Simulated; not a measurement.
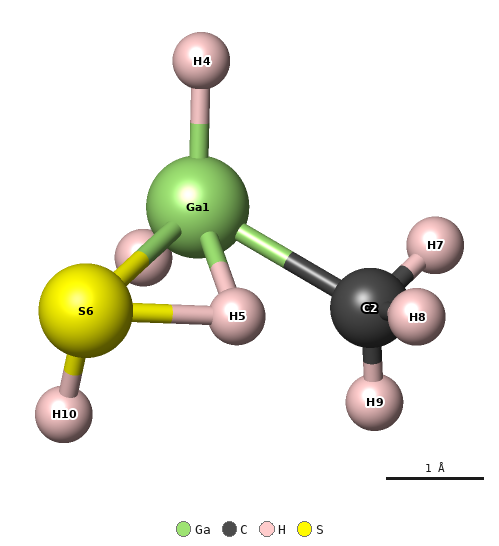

Fig. 1: The input geometry (ball-and-stick view, seen at a tilt; atoms are numbered from 1 in the order of the input). Sticks mark near contacts.

**CH7GaS: geometry relaxation**

The run: geometry relaxation of CH7GaS. Method and program: RKS PBE0-D4/def2-SVP.

The input holds or restrains some coordinates. Forces given for the steps count only the free coordinates. Figures and captions count atoms from 1; the log counts them from 0 in places.

**The input**
```yaml
crystal:
  periodic: [false, false, false]
  atoms:
    - {symbol: Ga, position_ang: [-0.853900, 0.165800, 0.691500]}
    - {symbol: C, position_ang: [0.496600, 0.735400, -0.882200]}
    - {symbol: H, position_ang: [-2.138600, -0.469200, 0.108700]}
    - {symbol: H, position_ang: [-0.977600, 1.184200, 1.842500]}
    - {symbol: H, position_ang: [0.772700, -0.430800, 0.188200]}
    - {symbol: S, position_ang: [0.638100, -1.594900, 1.330200]}
    - {symbol: H, position_ang: [0.049800, 1.726600, -1.048100]}
    - {symbol: H, position_ang: [1.574000, 0.931700, -0.835500]}
    - {symbol: H, position_ang: [0.301700, 0.161100, -1.796700]}
    - {symbol: H, position_ang: [0.137200, -2.409900, 0.401400]}
basis:
  gaussian: {orbitals: def2-SVP}
hamiltonian: {xc: pbe0, dispersion: d4}
relax: {f_tol: 0.04, max_steps: 150, escape_saddle: false, constraints: [{distance: [0, 5]}, {distance: [1, 4]}, {distance: [0, 1]}, {distance: [4, 5]}]}
```

Run on 4 threads of Arm Neoverse V2, 23 GiB of memory available, shared host.

Run as:
```bash
dft run in.yaml --threads 4 --pin off --events-out ev --progress --plain --max-ram 9574MiB
```

**The program's output**
```
Functional definition: PBE0
  name "PBE0"
  cite "Adamo & Barone, J. Chem. Phys. 110, 6158 (1999) doi:10.1063/1.478522"
  cite "Perdew, Burke & Ernzerhof, Phys. Rev. Lett. 77, 3865 (1996) doi:10.1103/PhysRevLett.77.3865"
  parent pbe
  parameter a = 0.25
  parameter kappa = 0.804
  parameter beta = 0.06672455060314922
  exchange = (1 - a)*pbe_x(kappa = kappa, mu = beta*pi^2/3) + a*exact_x
  correlation = pbe_c(beta = beta)
1060 factors; integrals over basis functions are off by at most 3.7e-4 eV
mean field evaluation 1: about -64335.8425 eV, gradient 4.5e1 eV
mean field evaluation 2: about -64332.8851 eV, gradient 5.4e1 eV
mean field evaluation 4: about -64340.3377 eV, gradient 2.3e0 eV
mean field evaluation 8: about -64340.3596 eV, gradient 1.7e-2 eV
mean field -64340.35962443 eV, -2364.4646047356 hartree, gradient 1.5e-5 eV, S^2 0.000000; 0 other end points of the search recorded, 0 dependent functions left out
the calculation of the forces begins
reference -64340.35965326 eV, -2364.4646057952 hartree; 30, 30 occupied and 69, 69 virtual orbitals, 1060 factors
relax step   1: F+E_penalty+E_count = -64340.53299263 eV  Δ(F+E_penalty+E_count) = +0.000e0 eV  max|allowed force component| = 4.267e-1 eV/Å  Δτ_max = 0.0000 Å  (25 SCF iters, accepted)
  distance Ga 0 - S 5 held at 2.394591 Å   reaction = -6.2607e-1 eV/Å
  distance C 1 - H 4 held at 1.606863 Å   reaction = +3.7339e-1 eV/Å
  distance Ga 0 - C 1 held at 2.150541 Å   reaction = -1.3333e-1 eV/Å
  distance H 4 - S 5 held at 1.636279 Å   reaction = +5.4322e-1 eV/Å
these checks for a lower state are left out or cut short: starts, cluster_reference, orbital_swaps, neighbouring_geometries, increment
1060 factors; integrals over basis functions are off by at most 3.8e-4 eV
mean field evaluation 16: about -64340.3617 eV, gradient 6.1e0 eV
mean field -64340.43922982 eV, -2364.4675301798 hartree, gradient 9.5e-6 eV, S^2 0.000000; 0 other end points of the search recorded, 0 dependent functions left out
the calculation of the forces begins
reference -64340.43925849 eV, -2364.4675312335 hartree; 30, 30 occupied and 69, 69 virtual orbitals, 1060 factors
relax step   2: F+E_penalty+E_count = -64340.61303013 eV  Δ(F+E_penalty+E_count) = -8.004e-2 eV  max|allowed force component| = 9.401e-2 eV/Å  Δτ_max = 0.1394 Å  (28 SCF iters, accepted)
  distance Ga 0 - S 5 held at 2.394591 Å   reaction = -6.3945e-1 eV/Å
  distance C 1 - H 4 held at 1.606863 Å   reaction = +3.7801e-1 eV/Å
  distance Ga 0 - C 1 held at 2.150541 Å   reaction = -2.6346e-2 eV/Å
  distance H 4 - S 5 held at 1.636279 Å   reaction = +4.7576e-1 eV/Å
these checks for a lower state are left out or cut short: starts, cluster_reference, orbital_swaps, neighbouring_geometries, increment
1060 factors; integrals over basis functions are off by at most 3.8e-4 eV
mean field -64340.44198252 eV, -2364.4676313396 hartree, gradient 8.2e-5 eV, S^2 0.000000; 0 other end points of the search recorded, 0 dependent functions left out
the calculation of the forces begins
reference -64340.44201108 eV, -2364.4676323891 hartree; 30, 30 occupied and 69, 69 virtual orbitals, 1060 factors
relax step   3: F+E_penalty+E_count = -64340.61620997 eV  Δ(F+E_penalty+E_count) = -3.180e-3 eV  max|allowed force component| = 1.121e-1 eV/Å  Δτ_max = 0.0668 Å  (24 SCF iters, accepted)
  distance Ga 0 - S 5 held at 2.394591 Å   reaction = -5.5499e-1 eV/Å
  distance C 1 - H 4 held at 1.606863 Å   reaction = +4.2448e-1 eV/Å
  distance Ga 0 - C 1 held at 2.150541 Å   reaction = -1.4897e-2 eV/Å
  distance H 4 - S 5 held at 1.636279 Å   reaction = +5.0291e-1 eV/Å
these checks for a lower state are left out or cut short: starts, cluster_reference, orbital_swaps, neighbouring_geometries, increment
1060 factors; integrals over basis functions are off by at most 3.7e-4 eV
mean field evaluation 32: about -64340.4453 eV, gradient 8.0e-5 eV
mean field -64340.44529171 eV, -2364.4677529503 hartree, gradient 8.0e-5 eV, S^2 0.000000; 0 other end points of the search recorded, 0 dependent functions left out
the calculation of the forces begins
reference -64340.44532032 eV, -2364.4677540016 hartree; 30, 30 occupied and 69, 69 virtual orbitals, 1060 factors
relax step   4: F+E_penalty+E_count = -64340.61937268 eV  Δ(F+E_penalty+E_count) = -3.163e-3 eV  max|allowed force component| = 4.934e-2 eV/Å  Δτ_max = 0.0563 Å  (25 SCF iters, accepted)
  distance Ga 0 - S 5 held at 2.394591 Å   reaction = -5.3476e-1 eV/Å
  distance C 1 - H 4 held at 1.606863 Å   reaction = +4.1312e-1 eV/Å
  distance Ga 0 - C 1 held at 2.150541 Å   reaction = +9.2986e-3 eV/Å
  distance H 4 - S 5 held at 1.636279 Å   reaction = +4.3918e-1 eV/Å
these checks for a lower state are left out or cut short: starts, cluster_reference, orbital_swaps, neighbouring_geometries, increment
1060 factors; integrals over basis functions are off by at most 3.7e-4 eV
mean field -64340.44552746 eV, -2364.4677616137 hartree, gradient 8.3e-5 eV, S^2 0.000000; 0 other end points of the search recorded, 0 dependent functions left out
the calculation of the forces begins
reference -64340.44555602 eV, -2364.4677626633 hartree; 30, 30 occupied and 69, 69 virtual orbitals, 1060 factors
relax step   5: F+E_penalty+E_count = -64340.61954847 eV  Δ(F+E_penalty+E_count) = -1.758e-4 eV  max|allowed force component| = 3.731e-2 eV/Å  Δτ_max = 0.0205 Å  (25 SCF iters, accepted)
```

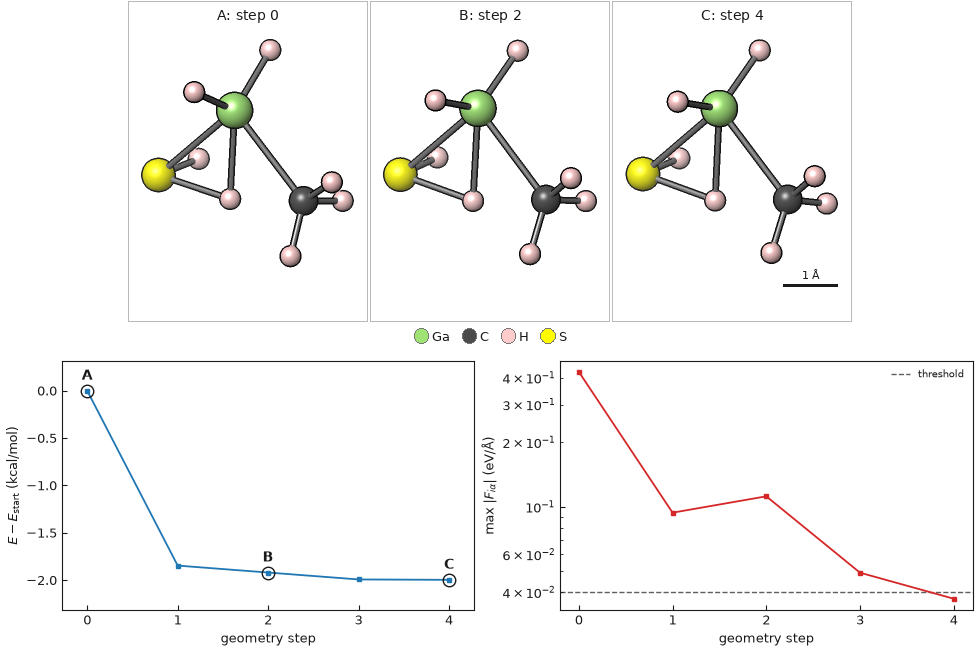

Fig. 2: Frames of the restrained relaxation (ball-and-stick view, seen at a tilt) above the curves, on which the letters mark them (the first geometry is step 0 here and step 1 in the log).

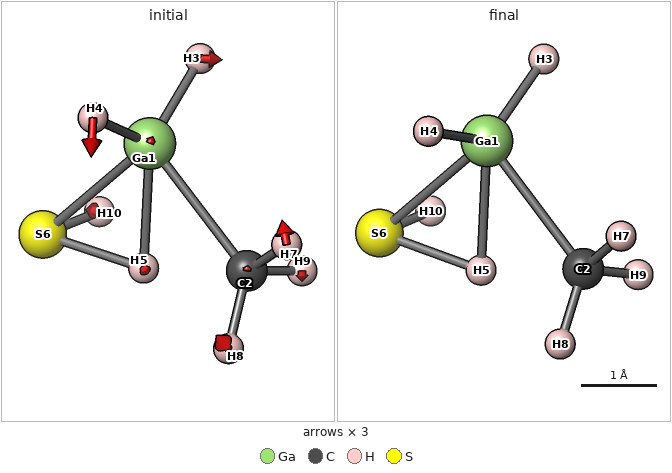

Fig. 3: Before (left) and after (right) the restrained relaxation, at one scale (ball-and-stick view, seen at a tilt). The red arrows give the displacements, magnified 3 times. The energy falls by 2.00 kcal/mol in 4 geometry steps. The largest force component goes from 0.43 to 0.037 eV/Å. H4 moves most after the best rigid fit: 0.19 Å. By element the largest moves are H 0.19 Å, Ga 0.04 Å, C 0.03 Å, S 0.03 Å. Among the contacts that change: Ga1–H5 1.804 → 1.872 Å, Ga1–H4 1.542 → 1.562 Å, S6–H10 1.333 → 1.351 Å, Ga1–H3 1.547 → 1.562 Å. Among the angles that change: H3–Ga1–H4 119.1° → 129.2°, H4–Ga1–H5 119.9° → 112.2°, C2–Ga1–H4 114.9° → 108.3°. (Atoms are counted from 1 in the order of the input.)

```
  distance Ga 0 - S 5 held at 2.394591 Å   reaction = -5.7527e-1 eV/Å
  distance C 1 - H 4 held at 1.606863 Å   reaction = +4.3138e-1 eV/Å
  distance Ga 0 - C 1 held at 2.150541 Å   reaction = +9.3372e-3 eV/Å
  distance H 4 - S 5 held at 1.636279 Å   reaction = +4.7812e-1 eV/Å
1060 factors; integrals over basis functions are off by at most 3.7e-4 eV
mean field -64340.44552746 eV, -2364.4677616137 hartree, gradient 8.3e-5 eV, S^2 0.000000; 1 other end points of the search recorded, 0 dependent functions left out
the calculation of the forces begins
reference -64340.44555602 eV, -2364.4677626632 hartree; 30, 30 occupied and 69, 69 virtual orbitals, 1060 factors
Total energy: -64340.61957703 eV, -2364.4741578175 hartree
Atom 0 at    -0.890807     0.164167     0.684806 Å, force    -0.352326     0.458594    -0.179459 eV/Å
Atom 1 at     0.469056     0.728635    -0.882668 Å, force     0.100064    -0.313730     0.268842 eV/Å
Atom 2 at    -2.157414    -0.450262     0.008261 Å, force     0.002727    -0.022824     0.022005 eV/Å
Atom 3 at    -0.798778     1.232243     1.820479 Å, force    -0.001080    -0.020557     0.017319 eV/Å
Atom 4 at     0.794920    -0.453924     0.155300 Å, force    -0.158679    -0.010971     0.053321 eV/Å
Atom 5 at     0.618579    -1.579260     1.330005 Å, force     0.391638    -0.065071    -0.176401 eV/Å
Atom 6 at    -0.057832     1.692303    -1.007842 Å, force    -0.007425    -0.010955     0.023987 eV/Å
Atom 7 at     1.529119     0.995769    -0.743420 Å, force     0.003119    -0.007096    -0.007290 eV/Å
Atom 8 at     0.351032     0.154557    -1.812191 Å, force     0.017444    -0.008090    -0.009333 eV/Å
Atom 9 at     0.142125    -2.484228     0.447270 Å, force     0.004518     0.000700    -0.012990 eV/Å
Dipole moment:     0.116913    -0.089343    -0.293438 e Å
```

**Trajectory as extended XYZ (Å, eV, eV/Å), 5 frames, from step=1 to step=5**
```
10
Properties=species:S:1:pos:R:3:forces:R:3 step=1 energy=-64340.53299
Ga   -0.8539    0.1658    0.6915   -0.7039   0.4988  -0.0804
C     0.4966    0.7354   -0.8822   -0.1182  -0.3693   0.0342
H    -2.1386   -0.4692    0.1087   -0.1230  -0.2023  -0.3147
H    -0.9776    1.1842    1.8425    0.2806   0.2744   0.2380
H     0.7727   -0.4308    0.1882    0.3150  -0.1042  -0.0066
S     0.6381   -1.5949    1.3302    0.5113   0.3528   0.0333
H     0.0498    1.7266   -1.0481   -0.1869   0.1611   0.1997
H     1.5740    0.9317   -0.8355    0.2112  -0.0622   0.2201
H     0.3017    0.1611   -1.7967   -0.0195  -0.1624  -0.0379
H     0.1372   -2.4099    0.4014   -0.1667  -0.3868  -0.2858
10
Properties=species:S:1:pos:R:3:forces:R:3 step=2 energy=-64340.61303
Ga   -0.8906    0.1766    0.6846   -0.5098   0.3957  -0.2126
C     0.4636    0.7347   -0.8900    0.0778  -0.2359   0.2667
H    -2.1332   -0.4842   -0.0043    0.0194   0.0468   0.0530
H    -0.8490    1.2379    1.8387    0.0371  -0.0867  -0.0808
H     0.7927   -0.4319    0.1649   -0.1380  -0.1297   0.0095
S     0.6172   -1.5685    1.3288    0.4723  -0.0554  -0.0928
H     0.0006    1.7358   -0.9859    0.0513  -0.0660   0.0433
H     1.5442    0.9210   -0.7743    0.0036   0.0477  -0.0336
H     0.2893    0.1837   -1.8269    0.0044  -0.0105   0.0808
H     0.1652   -2.5051    0.4644   -0.0181   0.0940  -0.0335
10
Properties=species:S:1:pos:R:3:forces:R:3 step=3 energy=-64340.61621
Ga   -0.8972    0.1573    0.6718   -0.3356   0.4767  -0.0897
C     0.4705    0.7324   -0.8849    0.0637  -0.3328   0.2250
H    -2.1502   -0.4910   -0.0067    0.0469   0.0161   0.0349
H    -0.8221    1.2127    1.8250   -0.0323  -0.0120  -0.0466
H     0.8039   -0.4437    0.1581   -0.1524   0.0026   0.1104
S     0.6328   -1.5576    1.3443    0.3100  -0.1497  -0.3208
H    -0.0139    1.7229   -0.9747    0.0271  -0.0472   0.0054
H     1.5480    0.9446   -0.7761   -0.0409  -0.0027   0.0064
H     0.3010    0.1727   -1.8165    0.0236   0.0420   0.0029
H     0.1272   -2.4503    0.4597    0.0899   0.0068   0.0722
10
Properties=species:S:1:pos:R:3:forces:R:3 step=4 energy=-64340.61937
Ga   -0.8931    0.1742    0.6787   -0.3409   0.3609  -0.1287
C     0.4762    0.7231   -0.8861    0.0269  -0.2909   0.2855
H    -2.1555   -0.4588    0.0126   -0.0055   0.0135  -0.0094
H    -0.8060    1.2270    1.8288    0.0057   0.0073  -0.0152
H     0.7957   -0.4506    0.1639   -0.1472   0.0108   0.0403
S     0.6045   -1.5741    1.3381    0.4175  -0.0992  -0.1855
H    -0.0534    1.6874   -0.9932    0.0173   0.0136  -0.0215
H     1.5376    0.9888   -0.7607    0.0146  -0.0109   0.0155
H     0.3423    0.1548   -1.8172    0.0151  -0.0063   0.0063
H     0.1516   -2.4719    0.4351   -0.0035   0.0013   0.0128
10
Properties=species:S:1:pos:R:3:forces:R:3 step=5 energy=-64340.61955
Ga   -0.8908    0.1642    0.6848   -0.3523   0.4586  -0.1795
C     0.4691    0.7286   -0.8827    0.1001  -0.3137   0.2688
H    -2.1574   -0.4503    0.0083    0.0027  -0.0228   0.0220
H    -0.7988    1.2322    1.8205   -0.0011  -0.0206   0.0173
H     0.7949   -0.4539    0.1553   -0.1587  -0.0110   0.0533
S     0.6186   -1.5793    1.3300    0.3916  -0.0651  -0.1764
H    -0.0578    1.6923   -1.0078   -0.0074  -0.0110   0.0240
H     1.5291    0.9958   -0.7434    0.0031  -0.0071  -0.0073
H     0.3510    0.1546   -1.8122    0.0174  -0.0081  -0.0093
H     0.1421   -2.4842    0.4473    0.0045   0.0007  -0.0130
```

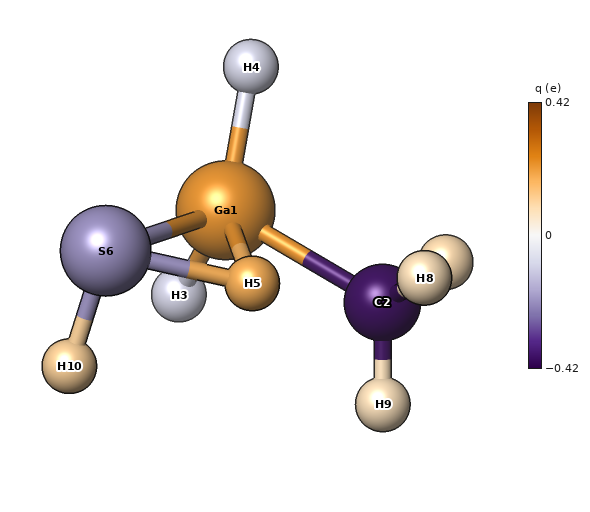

Fig. 4: Mulliken charges, as the colour of each atom (ball-and-stick view, seen at a tilt; atoms are numbered from 1 in the order of the input). By element: Ga +0.24, C −0.40, H −0.10 to +0.18 and S −0.20 e.

**Results in brief**

- outcome: converged under the restraints of the input
- total energy: −64340.6196 eV
- mean-field energy: −64340.4456 eV
- dispersion energy: −0.1740 eV
- SCF solution under orbital rotations: stable
- largest force (length of the vector) at the end, held atoms and coordinates included: 0.606 eV/Å
- dipole moment: 1.58 D
- wall time: 7.5 s (CPU time 26 s)
- peak memory: 0.22 GiB
